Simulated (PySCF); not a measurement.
**B2PLYP/STO-6G run of GeHBr (SMILES [GeH][Br])**

Aim: the vertical singlet–triplet gap of GeHBr at B2PLYP/STO-6G, from 2 runs. Input form: a Python script.

Program for the calculation: PySCF 2.14.0.

12 further runs of the same task are left out: 3 that didn't finish, 9 set aside as unsound or not needed.

## 1. The system as given

GeHBr has 3 atoms, charge 0, and is taken as a singlet. SMILES: `[GeH][Br]`. Geometry: relaxed at PBE0-D4/def2-TZVP.

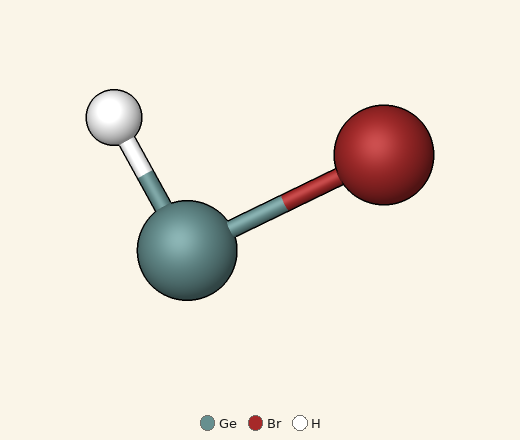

The structure, seen from a chosen angle (germanium teal, bromine red, hydrogen white).

## 2. A single-point energy at B2PLYP/STO-6G

job.py

```python
# [GeH][Br]
from pyscf import gto, dft, mp

mol = gto.M(
    atom=[
    ('Ge', (0.359400, -0.859900, 0.094000)),
    ('Br', (0.673600, 1.417200, 0.525900)),
    ('H', (-1.044000, -0.622200, -0.633200)),
],
    verbose=4,
    max_memory=1860,
    basis='sto-6g',
)

mf = dft.RKS(mol, xc='0.53*HF + 0.47*B88, 0.73*LYP')
mf.conv_tol = 1e-10
mf.grids.level = 5
mf.kernel()
if not mf.converged:
    mf = mf.newton().run(mf.mo_coeff, mf.mo_occ)

pt = mp.MP2(mf, frozen=18).run()
e_final = mf.e_tot + 0.27 * pt.e_corr
print('PT2 part  %.8f' % (0.27 * pt.e_corr))
print('Final energy', e_final)
```

Command:

```
$ OMP_NUM_THREADS=1 python job.py
```

What it wrote:

```text
PySCF version 2.14.0

[INPUT] num. atoms = 3
[INPUT] num. electrons = 68
[INPUT] charge = 0
[INPUT] spin (= nelec alpha-beta = 2S) = 0
[INPUT] symmetry False subgroup None
[INPUT] Mole.unit = angstrom
[INPUT] Symbol           X                Y                Z      unit          X                Y                Z       unit  Magmom
[INPUT]  1 Ge     0.359400000000  -0.859900000000   0.094000000000 AA    0.679167569169  -1.624975494513   0.177634255709 Bohr   0.0
[INPUT]  2 Br     0.673600000000   1.417200000000   0.525900000000 AA    1.272919517507   2.678119863734   0.993806968909 Bohr   0.0
[INPUT]  3 H     -1.044000000000  -0.622200000000  -0.633200000000 AA   -1.972874074046  -1.175787594704  -1.196574582075 Bohr   0.0

nuclear repulsion = 270.365367795321
number of shells = 17
number of NR pGTOs = 222
number of NR cGTOs = 37
basis = sto-6g
ecp = {}

******** <class 'pyscf.dft.rks.RKS'> ********
method = RKS
initial guess = minao
damping factor = 0
level_shift factor = 0
DIIS = <class 'pyscf.scf.diis.CDIIS'>
diis_start_cycle = 1
diis_space = 8
diis_damp = 0
SCF conv_tol = 1e-10
SCF conv_tol_grad = None
SCF max_cycles = 50
direct_scf = True
direct_scf_tol = 1e-13
XC library pyscf.dft.libxc version 7.0.0
    S. Lehtola, C. Steigemann, M. J.T. Oliveira, and M. A.L. Marques.,  SoftwareX 7, 1–5 (2018)
XC functionals = 0.53*HF + 0.47*B88, 0.73*LYP
    A. D. Becke.,  Phys. Rev. A 38, 3098 (1988)
    C. Lee, W. Yang, and R. G. Parr.,  Phys. Rev. B 37, 785 (1988)
    B. Miehlich, A. Savin, H. Stoll, and H. Preuss.,  Chem. Phys. Lett. 157, 200 (1989)
radial grids:
    Treutler-Ahlrichs [JCP 102, 346 (1995); DOI:10.1063/1.469408] (M4) radial grids

becke partition: Becke, JCP 88, 2547 (1988); DOI:10.1063/1.454033
pruning grids: <function nwchem_prune>
grids dens level: 5
symmetrized grids: False
atomic radii adjust function: <function treutler_atomic_radii_adjust>
small_rho_cutoff = 0
Set gradient conv threshold to 1e-05
Initial guess from minao.
tot grids = 113016
init E= -4621.36483531882
  HOMO = -0.536630442604584  LUMO = -0.3941304250877  gap/eV = 3.87762
cycle= 1 E= -4626.4731745285  delta_E= -5.11  |g|= 0.326  |ddm|=    2
  HOMO = -0.149815571911704  LUMO = 0.0370878656214086  gap/eV = 5.08590
cycle= 2 E= -4626.51455409257  delta_E= -0.0414  |g|= 0.106  |ddm|= 1.02
  HOMO = -0.179038072580137  LUMO = 0.0610973889120879  gap/eV = 6.53442
cycle= 3 E= -4626.52184172003  delta_E= -0.00729  |g|= 0.0346  |ddm|= 0.379
  HOMO = -0.185637930267398  LUMO = 0.0493012539834492  gap/eV = 6.39302
cycle= 4 E= -4626.52263992843  delta_E= -0.000798  |g|= 0.0049  |ddm|= 0.0964
  HOMO = -0.185463788416099  LUMO = 0.0503805677685563  gap/eV = 6.41765
cycle= 5 E= -4626.52266724424  delta_E= -2.73e-05  |g|= 0.00158  |ddm|= 0.0195
  HOMO = -0.185719473187731  LUMO = 0.04999837939178  gap/eV = 6.41421
cycle= 6 E= -4626.52266991214  delta_E= -2.67e-06  |g|= 0.000309  |ddm|= 0.0065
  HOMO = -0.185715576301567  LUMO = 0.0499824873691654  gap/eV = 6.41367
cycle= 7 E= -4626.52267014161  delta_E= -2.29e-07  |g|= 0.000105  |ddm|= 0.00193
  HOMO = -0.185716543874272  LUMO = 0.0499878404473645  gap/eV = 6.41384
cycle= 8 E= -4626.522670174  delta_E= -3.24e-08  |g|= 2.83e-05  |ddm|= 0.000794
  HOMO = -0.185716688234867  LUMO = 0.0499856390557853  gap/eV = 6.41379
cycle= 9 E= -4626.5226701761  delta_E= -2.1e-09  |g|= 1.6e-06  |ddm|= 0.000246
  HOMO = -0.185716793401307  LUMO = 0.0499861303577731  gap/eV = 6.41380
cycle= 10 E= -4626.52267017611  delta_E= -5.46e-12  |g|= 2.82e-07  |ddm|= 8.81e-06
  HOMO = -0.185716794253071  LUMO = 0.0499861181325722  gap/eV = 6.41380
Extra cycle  E= -4626.5226701761  delta_E= 6.37e-12  |g|= 1.08e-07  |ddm|= 1.01e-06
converged SCF energy = -4626.5226701761

******** <class 'pyscf.mp.mp2.RMP2'> ********
nocc = 16, nmo = 19
frozen orbitals 18
E(RMP2) = -4626.57621373376  E_corr = -0.0535435576572321
E(SCS-RMP2) = -4626.58229751512  E_corr = -0.0596273390215723
E_corr(same-spin) = -0.00533645788512252
E_corr(oppo-spin) = -0.0482070997721096
PT2 part  -0.01445676
Final energy -4626.537126936669
```

Wall time 6 s (1 thread of Arm Neoverse V1, shared host); peak memory 0.25 GiB.

## 3. The triplet, same level

start.xyz

```xyz
3
BrGeH
Ge     0.359400    -0.859900     0.094000
Br     0.673600     1.417200     0.525900
H     -1.044000    -0.622200    -0.633200
```

input.py

```python
from pyscf import gto, dft, mp

mol = gto.M(
    atom='start.xyz',
    max_memory=1860,
    basis='sto-6g',
    charge=0,
    verbose=3,
    spin=2,
)

mf = dft.UKS(mol, xc='0.53*HF + 0.47*B88, 0.73*LYP')
mf.conv_tol = 1e-10
mf.grids.level = 5
mf.kernel()
if not mf.converged:
    mf = mf.newton().run(mf.mo_coeff, mf.mo_occ)

pt = mp.MP2(mf, frozen=18).run()
energy = mf.e_tot + 0.27 * pt.e_corr
print('PT2 part  %.8f' % (0.27 * pt.e_corr))
print('E(%s) = %.9f' % ('B2PLYP', energy))
```

Command:

```
$ OMP_NUM_THREADS=1 python input.py
```

What it wrote:

```text
WARN: HOMO -0.394130425087718 >= LUMO -0.536630442604582

converged SCF energy = -4626.46615586005  <S^2> = 2.0030924  2S+1 = 3.0020609
E(UMP2) = -4626.50607201031  E_corr = -0.039916150258758
E(SCS-UMP2) = -4626.50951177194  E_corr = -0.0433559118905461
PT2 part  -0.01077736
E(B2PLYP) = -4626.476933221
```

Wall time 11 s (1 thread of Arm Neoverse V1, shared host); peak memory 0.26 GiB.

## 4. Results

At B2PLYP/STO-6G, 18 core orbitals frozen:

| quantity | value |
| --- | --- |
| singlet: total energy | -4626.53713 Eh |
| singlet: dipole moment (SCF part) | 1.73 D |
| singlet: HOMO energy (SCF part's orbitals) | -5.05 eV |
| singlet: LUMO energy (SCF part's orbitals) | 1.36 eV |
| singlet: HOMO–LUMO gap (SCF part's orbitals) | 6.41 eV |
| triplet: total energy | -4626.47693 Eh |
| triplet: dipole moment (SCF part) | 2.40 D |
| triplet: HOMO energy (SCF part's orbitals) (highest over α and β) | -3.67 eV |
| triplet: LUMO energy (SCF part's orbitals) (lowest over α and β) | -0.32 eV |
| triplet: ⟨S²⟩ | 2.003 |
| vertical energy of the triplet above the singlet | 1.638 eV |

In words: At this shape the triplet lies 1.64 eV (38 kcal/mol) above the singlet. In a minimal basis such a difference can be off by several eV, whatever the method. Mulliken charges (triplet) run from -0.19 on Br2 to +0.26 on Ge1; they depend strongly on the basis.
